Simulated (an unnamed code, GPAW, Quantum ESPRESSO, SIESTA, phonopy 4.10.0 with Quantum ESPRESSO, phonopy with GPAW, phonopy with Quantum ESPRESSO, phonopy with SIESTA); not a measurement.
# Si: vibrational entropy S against temperature, fitted and tested on a withheld row

System: Si, 1 Si in the cell, space group P6/mmm. Cell as run: a = 2.615, b = 2.615, c = 2.453 Å, angles 90.0, 90.0, 120.0°, 1 atoms.

Method: DFT LDA, scalar-relativistic, plane waves, PseudoDojo norm-conserving pseudopotentials (phonopy 4.10.0 with Quantum ESPRESSO 7.5). Settings shared by all rows: X LDA, P PseudoDojo norm-conserving, cutoff 24 Ry, smearing width 0.00735 Ry, 5×5×5 k-mesh, own relaxed cell on, 3×3×3 supercell, displacement 0.03 Å, n displaced cells 1. These are harmonic frequencies at zero temperature: anharmonic shifts and linewidths and thermal expansion are left out. The q mesh stands for a supercell only 7.4 Å across, so branches between the solved wavevectors are rough. The structure comes from a database and need not be the phase that is stable at ambient conditions.

Harmonic thermodynamic functions per atom, summed by phonopy over a mesh off the zone centre; melting is ignored.

Results; the value marked ? is withheld:

```csv
temperature (K),vibrational entropy S (J/mol-atom/K)
0,0.00
50,1.38
100,6.68
200,17.96
300,26.59
400,33.21
500,38.51
600,42.92
700,46.67
800,49.94
900,52.84
1000,?
```

Q: Fit the rows given and predict the vibrational entropy S at temperature = 1000 K.

**Law.** At high temperature the harmonic entropy is S = 3R [ln(T/θ₀) + 1] + b/T², with kθ₀ the geometric mean of ħω, so S − 3R ln T is a straight line in 1/T² (3R = 24.943 J/(mol K), T in K). Only rows from 300 K up are used. In symbols, S − 3R ln T = c0 + c1 (10⁴/T²), with vibrational entropy S in J/mol-atom/K.

**Fit.** Least squares on 7 rows: the means are 0.0413953 for 10⁴/T² and -116.49 for S − 3R ln T; the sums about the means are Sxx = 0.00744136 and Sxy = 0.0868522. So c1 = Sxy/Sxx = 11.6715 and c0 = -116.49 − c1 × 0.0413953 = -116.973.

```csv
temperature (K),10⁴/T²,S − 3R ln T,computed,fit,computed − fit
300,0.11111,-115.6817,26.59,26.596,-0.006
400,0.0625,-116.2375,33.21,33.204,0.006
500,0.04,-116.5035,38.51,38.507,0.003
600,0.027778,-116.6412,42.92,42.912,0.008
700,0.020408,-116.7362,46.67,46.671,-0.001
800,0.015625,-116.7969,49.94,49.946,-0.006
900,0.012346,-116.8349,52.84,52.846,-0.006
```

The intercept is 3R (1 − ln θ₀), so θ₀ = exp(1 − c0/3R) = 296 K, or 206 cm⁻¹.

**Prediction.** At temperature = 1000 K, 10⁴/T² = 0.01, the fit gives S − 3R ln T = -116.8563, so the law predicts 55.447 J/mol-atom/K. The computed value is 55.44 J/mol-atom/K, within one unit of its last digit of the prediction. The row lies beyond the fitted rows, so this is an extrapolation.

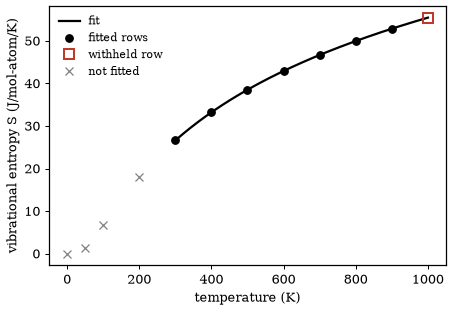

The rows, the fitted law and the withheld row.

Cost of the run (Quantum ESPRESSO, forces on displaced supercells, LDA, Si, 1 atom in the unit cell, k-mesh 5×5×5, supercell 3×3×3): 2.8 min of wall time on 4 threads of Arm Neoverse V1, shared host.

[Host names and launcher messages were left out of these logs when they were recorded.]

[Logs are printed without paths, hosts, clocks, repeated set-up lines and the standing remarks that a program may print on its own settings, such as how far it seeks lower states.]

[Hosts, paths, dates, database ids (printed as entryN), source tags and the programs' standing remarks are cut or masked in the printed files.]
